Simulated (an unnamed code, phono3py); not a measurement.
# AlAs (F-43m): lattice thermal conductivity

Aim: the lattice thermal conductivity of AlAs against temperature, and which phonons carry it.

Measurements to reproduce:
- thermal conductivity 98 W/m/K near room temperature (given in “Combining the AFLOW GIBBS and Elastic Libraries to efficiently and robustly screen thermo-mechanical properties of solids”, 2017, arXiv:1611.05714)

Method: DFT LDA, scalar-relativistic, plane waves, PAW; PAW set soft_1, in the unnamed code.

## (1) Set-up

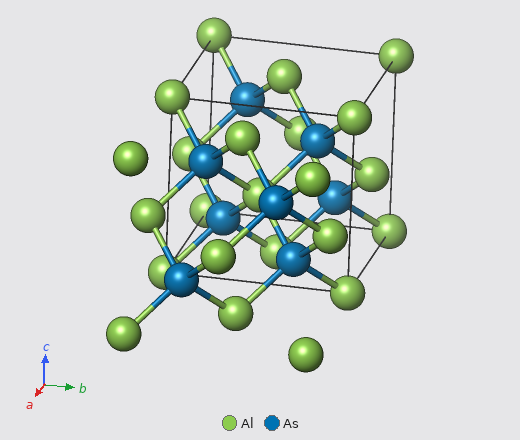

The cell as given, slightly off an axis (aluminium green, arsenic blue). 2×1×1 cells are drawn. This picture shows the conventional cell, with its axes. Bonds to atoms that aren't drawn are left out. Some periodic images of atoms are drawn too.

## (2) Probe on a coarse mesh

Before spending time, one coarse run tells the gap and the pressure of the starting cell.

Input file input.yaml:

```yaml
crystal:
  lattice:
    - [0.0, 2.8304, 2.8304]
    - [2.8304, 0.0, 2.8304]
    - [2.8304, 2.8304, 0.0]
  atoms:
    - { symbol: Al, position: [0.0, 0.0, 0.0] }
    - { symbol: As, position: [0.25, 0.25, 0.25] }
kpoints:
  mp_grid: { grid: [6, 6, 6] }
hamiltonian:
  xc: lda
  pseudopotentials: { kind: paw, paw: { folder: soft_1 }, xc_functional: pbe }
scf:
  occupations: { method: gaussian, width: 0.1 }
  lower_state_search: "off"
output:
  forces: true
  stress: true
  eigenvalues: true
```

On the command line:

```bash
$ dft run input.yaml --threads 8 --pin off --max-ram 19456MiB --backend cpu --events-out ev --progress --plain --runs-dir out
```

Numbers of over 12 decimals in the logs are rounded to 6 here.

Log:

```text
Engine: dft, aarch64-unknown-linux-gnu
Pseudopotentials: kind: paw
Pseudopotential: Al, paw, valence charge 3, recommended cutoff 420 eV (normal), soft_1/Al.paw
Pseudopotential: As, paw, valence charge 15, recommended cutoff 420 eV (normal), soft_1/As.paw
Functional definition: SPW92
  exchange = slater_x
  correlation = pw_c
Crystal: 2 atoms, lattice volume = 45.350 Å³
Basis set: ecut = 420 eV, 893 PW (Γ)
Bands: 13, of which v1, the nominal top of the filled ones, is band 9 counted from 1 (8 counted from 0)
Symmetry: 24 space group operations
Space group: F-43m (ITA 216), of the structure as read, at distance tolerance 3.6e-5 Å
k-points: 16 of 216 (time reversal used)
Non-local potential: Al, projectors of the file, l = 0: 2, l = 1: 2, l = 2: 1
Non-local potential: As, projectors of the file, l = 0: 2, l = 1: 2, l = 2: 3, l = 3: 1
PAW form: soft (Blöchl's): semilocal exchange-correlation on the pseudo side does not see the compensation charge
PAW frozen core: Al, regenerated for the run's functional, and the local potential with it (the file was generated under x = pbe(κ = 0.804, μ = 0.219515), c = pbe(β = 0.066725))
PAW frozen core: As, regenerated for the run's functional, and the local potential with it (the file was generated under x = pbe(κ = 0.804, μ = 0.219515), c = pbe(β = 0.066725))
PAW one-centre angular grid: Al, 110 points (default); XC on 64 Gauss nodes
PAW one-centre angular grid: As, 590 points (default); XC on 64 Gauss nodes
Initial density: superposition of atomic densities (chi_scale 0.1, normalization cell, long waves kept (reshape's long-wave potential 0.00 eV rms))
Initial wavefunctions: pseudopotential atomic-orbital guess
Functional: x = slater, c = lda
SCF iter   1: F=—  HF=-5287.740397 eV  |F-HF|=—  |Δ(HF+E_count)|=         —  Δρ=3.74e-2  dr2=7.66e-1  ethr=3.10e-3  ⟨swp⟩=5.2  Hψ=1227  notcnv=0
preconditioner: auto → none  [insulator: Δε(μ)=1.907 eV  Ē_g=10.123 eV  σ=0.100 eV  W_gap=1.00  n_scr=14 (ndim 8)  ℏωp=15.6 eV  f_vac=0.000  D(μ)=0.00/eV (n_scr^D=0)  ε∞_Penn≈3.4]
SCF iter   2: F=—  HF=-5287.508411 eV  |F-HF|=—  |Δ(HF+E_count)|=   2.32e-1  Δρ=1.58e-2  dr2=8.41e-2  ethr=3.10e-3  ⟨swp⟩=2.1  Hψ=423  notcnv=0
SCF iter   3: F=—  HF=-5287.483374 eV  |F-HF|=—  |Δ(HF+E_count)|=   2.50e-2  Δρ=4.27e-3  dr2=8.67e-3  ethr=4.67e-4  ⟨swp⟩=2.5  Hψ=403  notcnv=0
SCF iter   4: F=—  HF=-5287.479801 eV  |F-HF|=—  |Δ(HF+E_count)|=   3.57e-3  Δρ=9.00e-4  dr2=2.07e-4  ethr=4.82e-5  ⟨swp⟩=2.1  Hψ=346  notcnv=0
SCF iter   5: F=—  HF=-5287.479758 eV  |F-HF|=—  |Δ(HF+E_count)|=   4.31e-5  Δρ=1.70e-4  dr2=5.00e-6  ethr=1.15e-6  ⟨swp⟩=2.0  Hψ=287  notcnv=0
SCF iter   6: F=—  HF=-5287.479758 eV  |F-HF|=—  |Δ(HF+E_count)|=   2.60e-8  Δρ=2.02e-5  dr2=6.60e-8  ethr=5.56e-10  ⟨swp⟩=3.9  Hψ=1058  notcnv=0
SCF iter   7: F=-5287.479758 eV  HF=-5287.479758 eV  |F-HF|=5.16e-10  |Δ(HF+E_count)|=   1.99e-8  Δρ=8.90e-7  dr2=2.46e-10  ethr=3.67e-10  ⟨swp⟩=4.7  Hψ=837  notcnv=0
SCF 1 converged in 7 iterations: F = -5287.479758 eV  dr2 = 2.46e-10
  greatest PAW one-centre occupation: 0.999 electrons in one spin orbital (limit 2), on the As atom at site 1 (counted from 0), in its partial waves of l = 2
SCF converged after 7 iterations
Free energy (F): -5287.479758 eV
Harris-Foulkes:  -5287.479758 eV  (|F-HF|=5.16e-10)
Internal energy: -5287.479758 eV  (E = F + TS)
E sigma→0 (E₀):  -5287.479758 eV
Fermi energy:    6.542240 eV
--- Per-component energies (eV) ---
  E_band       = -277.046931
  E_kinetic    = 121.371193
  E_local      = -2387.137149  (includes V_loc(G=0)·N_el)
  E_nonlocal   = -378.967068
  E_hartree    = 1296.823452
  E_xc         = -107.756797
  E_vxc        = -103.689034  (∫ρ·V_xc dr)
  E_paw        = -2377.608269  (= ΣΔE_a)
  E_vpaw       = -122.270823  (= ΣTr[D̂ρ^β])
  E_aug_tail   = -0.000008  (compensation charges beyond the density's cutoff)
  E_ewald      = -1456.336059
  E_core_change = 2.130946  (= ΣΔE_core)
  E_smearing   = -0.000000  (= −TS)
  E_closure    = 0.000000  (closes the sum)
  Σ components = -5287.479758   (vs F -5287.479758, Δ=0.00e0)
--- Forces (eV/Å), atoms counted from 1 ---
  atom   1  Al     0.00000000    -0.00000000     0.00000000
  atom   2  As    -0.00000000    -0.00000000     0.00000000
  max |Σ_I F_I| component: 1.79e-16 eV/Å
--- Stress (GPa, compression-positive) ---
       -1.222238      -0.000000      -0.000000
       -0.000000      -1.222238       0.000000
       -0.000000       0.000000      -1.222238
  P = ⅓ Tr σ = -1.2222 GPa (-12.222 kbar)
--- Band table (eV; the first three rows and the last of 16) ---
  k-point 0: bands = [... 5 lower, -6.0397, 5.8690, 5.8690, 5.8690, 7.7166, 10.1315, 10.1315, 10.1315]
  k-point 1: bands = [... 5 lower, -5.7736, 3.7394, 5.6075, 5.6075, 8.5584, 10.5640, 10.5640, 10.9653]
  k-point 2: bands = [... 5 lower, -5.1017, 1.3543, 5.2097, 5.2097, 8.1124, 10.6996, 10.6996, 13.2219]
  k-point 15: bands = [... 5 lower, -4.0725, 0.6717, 2.9247, 3.1756, 8.9616, 9.9091, 12.9030, 13.6194]
```

It took 0.4 s on 8 threads of Arm Neoverse V1, shared host; peak memory 0.3 GiB.

In the SCF lines HF is the Harris–Foulkes energy and dr2 the Hartree energy of the density residual, in eV; the loop may stop once dr2 is under the threshold and the program's other checks hold. Hψ counts applications of the Hamiltonian.

Numbers from this step:

| Quantity | Value |
| --- | --- |
| pressure | -1.222 GPa |
| gap on the k-mesh | 1.347 eV |
| volume per atom | 22.67 Å³/atom |

The start is under -1.2 GPa at this level and looks like an insulator or semiconductor on this mesh.

## (3) Relaxation

Phonons are second derivatives about a minimum, so cell and atoms are relaxed first, inside the symmetry of the start.

input.yaml, the sections that differ from step 2:

```yaml
kpoints:
  mp_grid: { grid: [8, 8, 8] }
scf:
  occupations: { method: gaussian, width: 0.02 }
  lower_state_search: "off"
relax:
  adjacent_minimum: "off"
  f_tol: 0.005
  max_steps: 80
  cell: { stress_tol: 0.05 }
# crystal, hamiltonian, output: as in step 2
```

Log:

```text
[...]
Crystal: 2 atoms, lattice volume = 45.350 Å³
Basis set: ecut = 420 eV, 893 PW (Γ)
Bands: 13, of which v1, the nominal top of the filled ones, is band 9 counted from 1 (8 counted from 0)
Symmetry: 24 space group operations
[...]
k-points: 29 of 512 (time reversal used)
[...]
SCF iter   1: F=—  HF=-5287.747976 eV  |F-HF|=—  |Δ(HF+E_count)|=         —  Δρ=3.72e-2  dr2=7.57e-1  ethr=3.10e-3  ⟨swp⟩=5.8  Hψ=2314  notcnv=0
[...]
SCF iter   7: F=-5287.491113 eV  HF=-5287.491113 eV  |F-HF|=5.69e-10  |Δ(HF+E_count)|=   2.11e-8  Δρ=9.54e-7  dr2=3.08e-10  ethr=3.83e-10  ⟨swp⟩=5.0  Hψ=1714  notcnv=0
SCF 1 converged in 7 iterations: F = -5287.491113 eV  dr2 = 3.08e-10
[...]
relax step   1: F+E_penalty+E_count = -5287.49111308 eV  Δ(F+E_penalty+E_count) = +0.000e0 eV  max|allowed force component| = 9.483e-17 eV/Å  Δτ_max = 0.0000 Å  P = -1.235 GPa  Ω = 45.350 Å³  (7 SCF iters, dr2 threshold 1.00e-7 eV, accepted)
Crystal: 2 atoms, lattice volume = 44.688 Å³
[...]
iter 1 solved again at ethr=2.16e-6 eV; its pass at ethr=3.10e-3 eV (dr2=3.90e-4 eV) is discarded
[...]
SCF iter   4: F=-5287.494118 eV  HF=-5287.494118 eV  |F-HF|=3.55e-8  |Δ(HF+E_count)|=   1.78e-6  Δρ=2.07e-5  dr2=1.17e-7  ethr=1.11e-9  ⟨swp⟩=3.3  Hψ=1631  notcnv=0
SCF 2 converged in 4 iterations: F = -5287.494118 eV  dr2 = 1.17e-7
relax step   2: F+E_penalty+E_count = -5287.49411789 eV  Δ(F+E_penalty+E_count) = -3.005e-3 eV  max|allowed force component| = 2.835e-17 eV/Å  Δτ_max = 0.0000 Å  P = -0.166 GPa  Ω = 44.688 Å³  energy of the carried Pulay correction = +8.259e-5 eV  (4 SCF iters, dr2 threshold 2.00e-7 eV, accepted)
Crystal: 2 atoms, lattice volume = 44.587 Å³
[...]
SCF iter   4: F=-5287.494182 eV  HF=-5287.494182 eV  |F-HF|=5.59e-10  |Δ(HF+E_count)|=   5.49e-8  Δρ=3.54e-6  dr2=3.13e-9  ethr=3.82e-10  ⟨swp⟩=4.0  Hψ=1203  notcnv=0
SCF 3 converged in 4 iterations: F = -5287.494182 eV  dr2 = 3.13e-9
relax step   3: F+E_penalty+E_count = -5287.49418157 eV  Δ(F+E_penalty+E_count) = -6.368e-5 eV  max|allowed force component| = 3.220e-17 eV/Å  Δτ_max = 0.0000 Å  P = +0.005 GPa  Ω = 44.587 Å³  energy of the carried Pulay correction = +9.530e-5 eV  (4 SCF iters, dr2 threshold 6.88e-8 eV, accepted)
[...]
SCF iter   4: F=-5287.494093 eV  HF=-5287.494093 eV  |F-HF|=1.82e-11  |Δ(HF+E_count)|=  1.26e-10  Δρ=4.12e-7  dr2=1.63e-11  ethr=1.00e-12  ⟨swp⟩=4.3  Hψ=1780  notcnv=0
SCF 4 converged in 4 iterations: F = -5287.494093 eV  dr2 = 1.63e-11
relax step   4: F+E_penalty+E_count = -5287.49409272 eV  Δ(F+E_penalty+E_count) = +8.886e-5 eV  max|allowed force component| = 3.325e-17 eV/Å  Δτ_max = 0.0000 Å  P = +0.002 GPa  Ω = 44.587 Å³  stress off target by 1.91e-3 GPa  SCF on the basis re-selected at this cell (its energy is not comparable with the rows above)  (4 SCF iters)
basis re-selected at this cell: Δ(F+E_penalty+E_count) = +8.886e-5 eV, ΔP = -0.003 GPa vs the last step (what re-selecting the basis moved, of the pressure what is left beyond the Pulay correction that the steps carried, after the strain that the cell walked since its last selection, with what the two solves' SCF thresholds leave and, on support functions, any second-order correction that the steps lacked; it is no m [...]
SCF converged after 4 iterations
Free energy (F): -5287.494093 eV
[...]
Internal energy: -5287.494093 eV  (E = F + TS)
E sigma→0 (E₀):  -5287.494093 eV
Fermi energy:    6.707099 eV
[...]
--- Stress (GPa, compression-positive) ---
        0.001913       0.000000       0.000000
        0.000000       0.001913       0.000000
        0.000000       0.000000       0.001913
  P = ⅓ Tr σ = 0.0019 GPa (0.019 kbar)
--- Band table (eV; the first three rows and the last of 29) ---
  k-point 0: bands = [... 5 lower, -5.9580, 6.0452, 6.0452, 6.0452, 8.0291, 10.3419, 10.3419, 10.3419]
  k-point 1: bands = [... 5 lower, -5.8029, 4.5865, 5.8826, 5.8826, 8.7979, 10.6260, 10.6260, 10.7304]
  k-point 2: bands = [... 5 lower, -5.3724, 2.6026, 5.5623, 5.5623, 8.6131, 10.9623, 10.9623, 12.4703]
  k-point 28: bands = [... 5 lower, -3.9273, 0.9120, 2.7924, 3.1611, 10.3065, 11.7059, 11.7313, 12.0531]
--- Relaxed structure (3 steps of the walk, 3 accepted, 1 SCFs on fresh bases) ---
  F+E_penalty+E_count = -5287.49409272 eV   max|allowed force component| = 3.325e-17 eV/Å   (the final SCF, on the basis selected at the relaxed cell)
  cell:  # Å, volume = 44.5866 Å³
    - [0, 2.814437, 2.814437]
    - [2.814437, 0, 2.814437]
    - [2.814437, 2.814437, 0]
  atoms:
    - { symbol: Al, position: [0, 0, 0] }
    - { symbol: As, position: [0.25, 0.25, 0.25] }
```

Elapsed: 1.6 s, on 8 threads; peak memory 0.36 GiB.

Step by step:

```
step  energy less that of the first step (eV)  largest force component (eV/Å)  pressure (GPa)  volume (Å³)
   1                                   0.0000                          0.0000           -1.23        45.35
   2                                  -0.0030                          0.0000           -0.17        44.69
   3                                  -0.0031                          0.0000            0.00        44.59
  4*                                  -0.0030                          0.0000            0.00        44.59
```

Relaxation steps marked * repeat the geometry before them on a plane-wave basis chosen anew for their cell, so energy and pressure can jump there.

Forces are held to the 24 operations that the run works with; a distortion that breaks them can't arise in this run.

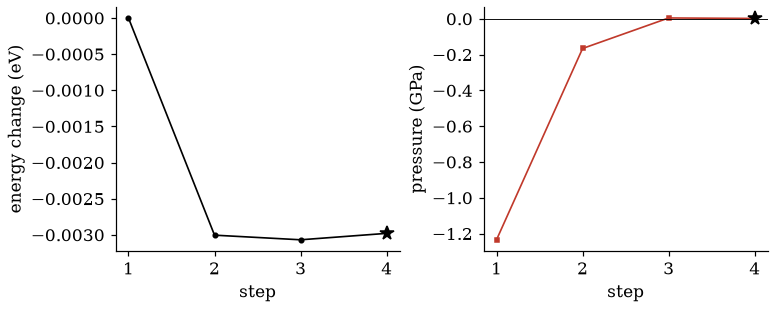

Energy and pressure along the relaxation. Stars mark steps on a basis chosen anew.

```csv
"conventional cell, symmetrised",before,after,change
a (Å),5.661,5.629,-0.6 %
b (Å),5.661,5.629,-0.6 %
c (Å),5.661,5.629,-0.6 %
volume (Å³/atom),22.67,22.29,-1.7 %
```

Final coordinates:

```xyz
2
Lattice="0.0000 2.8144 2.8144 2.8144 0.0000 2.8144 2.8144 2.8144 0.0000" Properties=species:S:1:pos:R:3 pbc="T T T"
Al    0.0000    0.0000    0.0000
As    1.4072    1.4072    1.4072
```

Numbers from this step:

| Quantity | Value |
| --- | --- |
| pressure | 0.001913 GPa |
| gap on the k-mesh | 1.324 eV |
| volume per atom | 22.29 Å³/atom |

The relaxation ends with a pressure of 0.00 GPa.

## (4) Tight relaxation

The relaxation is repeated with tighter thresholds on force and stress, since phonons are sensitive to what is left; a change of mesh or smearing in the input moves the cell too.

input.yaml, the sections that differ from step 3:

```yaml
crystal:
  lattice:
    - [0.0, 2.814436708, 2.814436708]
    - [2.814436708, 0.0, 2.814436708]
    - [2.814436708, 2.814436708, 0.0]
  atoms:
    - { symbol: Al, position: [0.0, 0.0, 0.0] }
    - { symbol: As, position: [0.25, 0.25, 0.25] }
kpoints:
  mp_grid: { grid: [9, 9, 9] }
scf:
  occupations: { method: fixed }
  lower_state_search: "off"
relax:
  adjacent_minimum: "off"
  f_tol: 0.001
  max_steps: 60
  cell: { stress_tol: 0.01 }
# hamiltonian, output: as in step 3
```

Log:

```text
[...]
Crystal: 2 atoms, lattice volume = 44.587 Å³
Basis set: ecut = 420 eV, 893 PW (Γ)
Bands: 13, of which v1, the nominal top of the filled ones, is band 9 counted from 1 (8 counted from 0)
Symmetry: 24 space group operations
[...]
k-points: 35 of 729 (time reversal used)
[...]
k-point 34: bands = [... 5 lower, -3.9821, 0.9234, 2.7455, 3.4281, 10.0956, 11.2617, 11.4727, 13.2262]
--- Relaxed structure (1 steps of the walk, 1 accepted, 1 SCFs on fresh bases) ---
[...]
cell:  # Å, volume = 44.5866 Å³
    - [0.0, 2.814436708, 2.814436708]
    - [2.814436708, 0.0, 2.814436708]
    - [2.814436708, 2.814436708, 0.0]
  atoms:
    - { symbol: Al, position: [0.0, 0.0, 0.0] }
    - { symbol: As, position: [0.25, 0.25, 0.25] }
[key lines of the parts left out:]
SCF converged after 5 iterations
Free energy (F): -5287.495204 eV
Fermi energy:    6.044503 eV
P = ⅓ Tr σ = 0.0023 GPa (0.023 kbar)
```

It took 1.1 s on 8 threads; peak memory 0.35 GiB.

Little changed from the start: no atom moved by 0.005 Å and no cell edge by 0.1 %.

This step gave:

- pressure: 0.002275 GPa
- gap on the k-mesh: 1.395 eV

The residual pressure is 0.0023 GPa, small enough for phonons.

## (5) A faulty attempt

This input was changed on purpose, to see how the program answers.

input.yaml, the sections that differ from step 4:

```yaml
kpoints:
  mp_grid: { grid: [6, 6, 6] }
scf:
  occupations: { method: fixed }
  lower_state_search: "off"
  max_iter: 60
output:
  eigenvalues: true
phonons:
  supercell: [2, 2, 2]
  dielectric: false
  third_order: { supercell: [2, 2, 2], pair_cutoff: 1.0 }
  lattice_thermal_conductivity:
    qmesh: [9, 9, 9]
    temperatures: [300]
    isotope_mass_variance: [{ species: Al, variance: 0.0 }, { species: As, variance: 0.0 }]
# crystal, hamiltonian: as in step 4
# relax: removed
```

Log:

```text
Error: invalid value for `phonons.third_order.pair_cutoff`: 1.0000 Å reaches no neighbour of site 0 of the crystal (counted from 0; the nearest site to it is 2.4374 Å away), so of that site only on-site third-order constants would be kept, which the sum rule sets to zero whatever the forces; raise pair_cutoff past that separation, and enlarge phonons.third_order.supercell if that is not below half its shortest translation
```

The job ended after 0.1 s (8 threads; peak memory 0.093 GiB).

The program refused the input before any cycle.

The program's message: “Error: invalid value for `phonons.third_order.pair_cutoff`: 1.0000 Å reaches no neighbour of site 0 of the crystal (counted from 0; the nearest site to it is 2.4374 Å away), so of that site only on-si …”

The fault put into the input: a pair cutoff that reaches no neighbour.

(Part 1 of 3 ends here.)

[Logs are printed without paths, hosts, clocks, repeated set-up lines and the standing remarks that a program may print on its own settings, such as how far it seeks lower states.]

[Hosts, paths, dates, database ids (printed as entryN), source tags and the programs' standing remarks are cut or masked in the printed files.]

[A step with changed settings may run another functional than the one named; its input shows which.]
